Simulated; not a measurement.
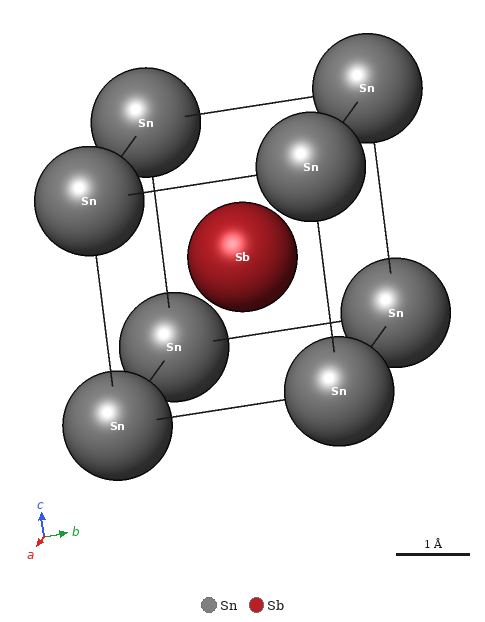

**Figure 1.** The structure as given in the input (spheres-only view of the reduced cell, seen slightly off an axis).

**Single-point calculation of SnSb**

- system: SnSb (R-3m, 2 atoms in the cell)
- method: DFT PBEsol, scalar-relativistic, plane waves, PAW, no spin polarisation

The structure derives from an entry of the Crystallography Open Database. It belongs to a series of runs on one base structure; here: bands on a fine mesh, Fermi surface.

## Input
```yaml
crystal:
  lattice:
    - [2.1534136936, 1.2432739757, 3.573747192]
    - [-2.1534136936, 1.2432739757, 3.573747192]
    - [0.0, -2.4865479514, 3.573747192]
  atoms:
    - { symbol: Sn, position: [0.0, 0.0, 0.0] }
    - { symbol: Sb, position: [0.5, 0.5, 0.5] }
basis:
  ecutwfc: 420
  ecutrho_ratio: 4
kpoints:
  mp_grid: { grid: [10, 10, 10] }
hamiltonian:
  xc: pbesol
scf:
  occupations: { method: gaussian, width: 0.05 }
output:
  forces: true
  stress: true
  eigenvalues: true
  eigenstates:
    nscf_kmesh: { grid: [18, 18, 18] }
    de_dk: true
    e_range: [-2.5, 2.5]
  write_density: true
  write_potential: true
  elf: true
  volumetric_format: npy
```

Run on 4 threads of Intel Xeon @ 2.50GHz (Skylake/Cascade Lake), 189 GiB of memory available, shared host.

Run as:
```bash
dft run input.yaml --threads 4 --pin off --max-ram 9216MiB --backend cpu --events-out ev --progress --plain --runs-dir out
```

## The program's output
```
Engine: dft, x86_64-unknown-linux-gnu
Pseudopotentials: kind: paw
Pseudopotential: Sn, paw, valence charge 14, recommended cutoff 420 eV (normal), Sn.paw
Pseudopotential: Sb, paw, valence charge 15, recommended cutoff 420 eV (normal), Sb.paw
Functional definition: PBEsol
  exchange = pbesol_x
  correlation = pbesol_c
Crystal: 2 atoms, lattice volume = 57.408 Å³
Basis set: ecut = 420 eV, 1115 PW (Γ), exchange–correlation on 60×60×60 points (8 copies of the dense FFT grid, shifted against one another)
Bands: 19, of which v1, the nominal top of the filled ones, is band 15 counted from 1 (14 counted from 0)
Symmetry: 12 space group operations
Space group: R-3m (ITA 166), of the structure as read, at distance tolerance 3.9e-5 Å
k-points: 116 of 1000
Non-local potential: Sn, projectors of the file, l = 0: 2, l = 1: 2, l = 2: 2, l = 3: 2
Non-local potential: Sb, projectors of the file, l = 0: 2, l = 1: 2, l = 2: 2, l = 3: 2
PAW form: soft (Blöchl's): semilocal exchange-correlation on the pseudo side does not see the compensation charge
PAW frozen core: Sn, regenerated for the run's functional, and the local potential with it (the file was generated under x = pbe(κ = 0.804, μ = 0.2195149727645171), c = pbe(β = 0.06672455060314922))
PAW frozen core: Sb, regenerated for the run's functional, and the local potential with it (the file was generated under x = pbe(κ = 0.804, μ = 0.2195149727645171), c = pbe(β = 0.06672455060314922))
PAW one-centre angular grid: Sn, 590 points (default); XC on 64 Gauss nodes
PAW one-centre angular grid: Sb, 590 points (default); XC on 64 Gauss nodes
Initial density: superposition of atomic densities (neutral atoms: chi_scale 0, normalization atom), corrected by the library's trained network
Initial wavefunctions: pseudopotential atomic-orbital guess
Functional: x = pbesol(κ = 0.804, μ = 0.12345679012345678), c = pbesol(β = 0.046)
SCF iter   1: F=—  HF=-12357.897060 eV  |F-HF|=—  |Δ(HF+E_count)|=         —  Δρ=2.67e-3  dr2=3.74e-3  ethr=1.77e-3  ⟨swp⟩=6.3  Hψ=11561  notcnv=0
preconditioner: auto → Kerker (q_TF=auto, 2.435 Å⁻¹)  [metal: Δε(μ)=0.012 eV  Ē_g=17.544 eV  σ=0.050 eV  W_gap=0.14  n_scr=14 (ndim 8)  ℏωp=21.4 eV  f_vac=0.000  D(μ)=1.87/eV (n_scr^D=14)]
SCF iter   2: F=—  HF=-12357.894132 eV  |F-HF|=—  |Δ(HF+E_count)|=   2.93e-3  Δρ=1.63e-3  dr2=1.65e-3  ethr=1.29e-5  ⟨swp⟩=2.6  Hψ=4485  notcnv=0  defer=1
SCF iter   3: F=—  HF=-12357.893679 eV  |F-HF|=—  |Δ(HF+E_count)|=   4.53e-4  Δρ=5.18e-4  dr2=1.00e-4  ethr=5.68e-6  ⟨swp⟩=2.0  Hψ=3839  notcnv=0  defer=1
SCF iter   4: F=—  HF=-12357.893623 eV  |F-HF|=—  |Δ(HF+E_count)|=   5.56e-5  Δρ=1.90e-4  dr2=3.98e-5  ethr=3.45e-7  ⟨swp⟩=2.0  Hψ=3840  notcnv=0  defer=1
SCF iter   5: F=—  HF=-12357.893623 eV  |F-HF|=—  |Δ(HF+E_count)|=   6.83e-7  Δρ=9.69e-5  dr2=9.14e-6  ethr=1.37e-7  ⟨swp⟩=1.0  Hψ=2157  notcnv=0  defer=1
SCF iter   6: F=—  HF=-12357.893620 eV  |F-HF|=—  |Δ(HF+E_count)|=   2.33e-6  Δρ=2.08e-5  dr2=4.11e-7  ethr=3.15e-8  ⟨swp⟩=2.0  Hψ=2678  notcnv=0  defer=1
SCF iter   7: F=—  HF=-12357.893621 eV  |F-HF|=—  |Δ(HF+E_count)|=   1.08e-6  Δρ=2.50e-6  dr2=5.65e-9  ethr=1.42e-9  ⟨swp⟩=3.0  Hψ=3864  notcnv=0  defer=1
SCF iter   8: F=—  HF=-12357.893621 eV  |F-HF|=—  |Δ(HF+E_count)|=   2.60e-9  Δρ=3.80e-7  dr2=6.25e-11  ethr=1.95e-11  ⟨swp⟩=2.0  Hψ=2679  notcnv=0  defer=1
SCF iter   9: F=-12357.893621 eV  HF=-12357.893621 eV  |F-HF|=5.46e-12  |Δ(HF+E_count)|=  8.73e-11  Δρ=6.57e-8  dr2=1.92e-12  ethr=1.00e-12  ⟨swp⟩=7.6  Hψ=10642  notcnv=0
SCF 1 converged in 9 iterations: F = -12357.893621 eV  dr2 = 1.92e-12
  greatest PAW one-centre occupation: 0.996 electrons in one spin orbital (limit 2), on the Sb atom at site 1 (counted from 0), in its partial waves of l = 2
```

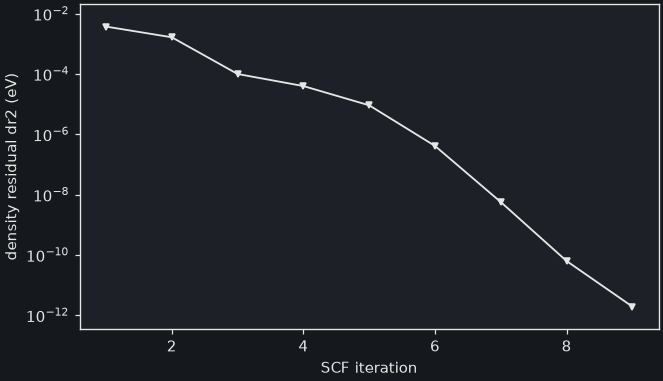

**Figure 2.** Convergence of the self-consistent field: density residual dr2 against the SCF iteration. The residual falls at every step.

```
NSCF: frozen V_eff on 580 k-points
SCF converged after 9 iterations
Free energy (F): -12357.893621 eV
Harris-Foulkes:  -12357.893621 eV  (|F-HF|=5.46e-12)
Internal energy: -12357.891204 eV  (E = F + TS)
E sigma→0 (E₀):  -12357.892413 eV
Entropy (-TS):   -0.002417 eV (-1.209 meV/atom)
Fermi energy:    9.929540 eV
--- Per-component energies (eV) ---
  E_band       = -255.071004
  E_kinetic    = 394.421702
  E_local      = -2454.189719  (includes V_loc(G=0)·N_el)
  E_nonlocal   = 333.798748
  E_hartree    = 1256.781157
  E_xc         = -516.840068
  E_vxc        = -193.679173  (∫ρ·V_xc dr)
  E_paw        = -8564.851843  (= ΣΔE_a)
  E_vpaw       = -848.984871  (= ΣTr[D̂ρ^β])
  E_aug_tail   = -0.000002  (compensation charges beyond the density's cutoff)
  E_ewald      = -2807.627876
  E_core_change = 0.616697  (= ΣΔE_core)
  E_smearing   = -0.002417  (= −TS)
  E_closure    = 0.000000  (closes the sum)
  Σ components = -12357.893621   (vs F -12357.893621, Δ=0.00e0)
--- Forces (eV/Å), atoms counted from 1 ---
  atom   1  Sn    -0.00000000     0.00000000     0.00000000
  atom   2  Sb    -0.00000000     0.00000000     0.00000000
  max |Σ_I F_I| component: 3.61e-29 eV/Å
--- Stress (GPa, compression-positive) ---
       -0.917951      -0.000000      -0.000000
       -0.000000      -0.917951       0.000000
       -0.000000       0.000000      -0.987511
  P = ⅓ Tr σ = -0.9411 GPa (-9.411 kbar)
--- Band table (eV; the first three rows and the last of 116) ---
  k-point 0: bands = ["-18.7717", "-18.7717", "-18.7597", "-18.7585", "-18.7585", "-11.3735", "-11.3735", "-11.3622", "-11.3622", "-11.3621", "-1.7975", "7.5393", "9.0497", "9.2455", "9.2455", "14.5122", "14.5122", "14.5733", "15.2407"]
  k-point 1: bands = ["-18.7715", "-18.7715", "-18.7593", "-18.7583", "-18.7582", "-11.3747", "-11.3745", "-11.3621", "-11.3616", "-11.3614", "-1.6837", "6.7029", "9.0880", "9.2559", "9.8059", "13.9577", "13.9811", "14.0902", "15.2334"]
  k-point 2: bands = ["-18.7709", "-18.7708", "-18.7585", "-18.7579", "-18.7572", "-11.3782", "-11.3776", "-11.3619", "-11.3595", "-11.3593", "-1.3453", "5.2970", "9.1584", "9.3061", "10.4490", "12.9433", "12.9471", "13.2628", "15.4431"]
  k-point 115: bands = ["-18.7693", "-18.7693", "-18.7579", "-18.7552", "-18.7552", "-11.3870", "-11.3870", "-11.3609", "-11.3541", "-11.3541", "0.3633", "1.8265", "9.8637", "9.8637", "10.9576", "10.9576", "11.2954", "11.6756", "19.2276"]
--- Fermi surface from the table of eigenstates, both spin states counted (twice the sheets' area in a run without spin) ---
  How far the three rows differ hints at the mesh's error and does not bound it.
  reading                E - E_F (eV)   area (Å⁻²)  resistivity times mean free path along x, y, z (Ω·m²), under one mean free path over the surface
  by tetrahedra               -0.0070       32.395  9.4620e-16  9.4620e-16  9.3875e-16
  by the states' slopes  not read: the table lacks a row of a band that the level cuts (widen output.eigenstates.e_range, raise output.eigenstates.top_band)
  on every second point       -0.0141       33.016  9.2931e-16  9.2931e-16  9.1929e-16
```

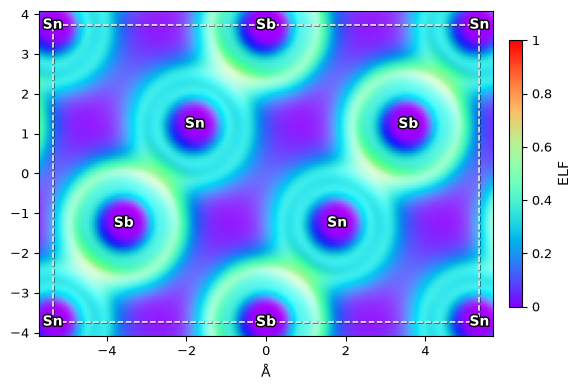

**Figure 3.** ELF on the (110) plane of the conventional cell. The section cuts through Sn and Sb sites. Sn–Sb (3.06 Å): the ELF is about 0.55 at the midpoint (nearly free electrons, as in a simple metal). The fields are those of the smooth PAW valence density.

## Summary

```csv
quantity,value
outcome,converged
space group (tolerance 0.01 Å),R-3m (166)
electrons treated,29
free energy,−12357.8936 eV
Fermi energy,9.930 eV
gap on the k-point mesh,none (metallic)
pressure,−0.94 GPa
largest force (length of the vector),under 0.001 eV/Å
wall time,17 s (CPU time 55 s)
peak memory,0.63 GiB
```
